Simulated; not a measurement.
# Magnetic order in a calculation of Mn₂N

Mn₂N in the trigonal space group P3̄m1. Collinear spins, PBEsol+U. Red arrows stand for moments up, blue ones for moments down; the arrows' direction in space is only a way to draw them. Other atoms are drawn small. Thin lines mark a cell that repeats in the calculation.

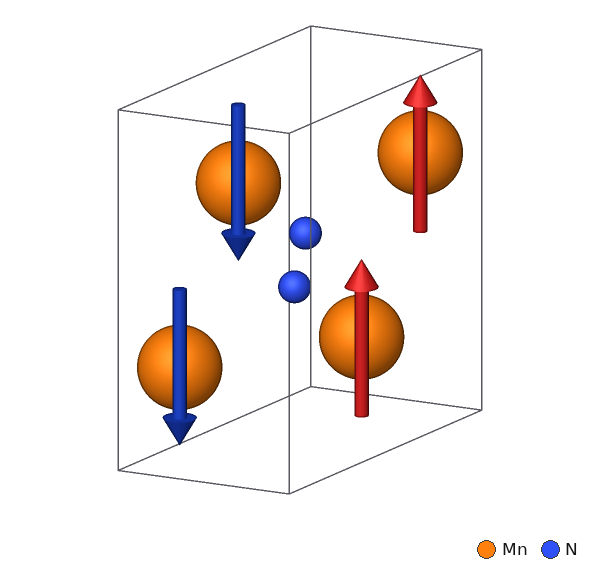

The Mn atoms carry 3.51 μB each, as the program attributes them to the atoms. Counted once each, as many moments point up as down, so the order is antiferromagnetic. Seen from any one Mn atom, of the 3 Mn at 2.70 Å, 2 are parallel and 1 antiparallel; of the 3 Mn at 2.77 Å, 1 is parallel and 2 antiparallel; of the 6 Mn at 2.82 Å, 2 are parallel and 4 antiparallel. One run doesn't tell whether another order has a lower energy.

Measured cost: 61 s on 2 threads of Arm Neoverse N1, shared host (SCF, PBEsol+U, spin-polarised, Mn2N, 6 atoms, k-mesh 12×6×12, cutoff 420 eV).
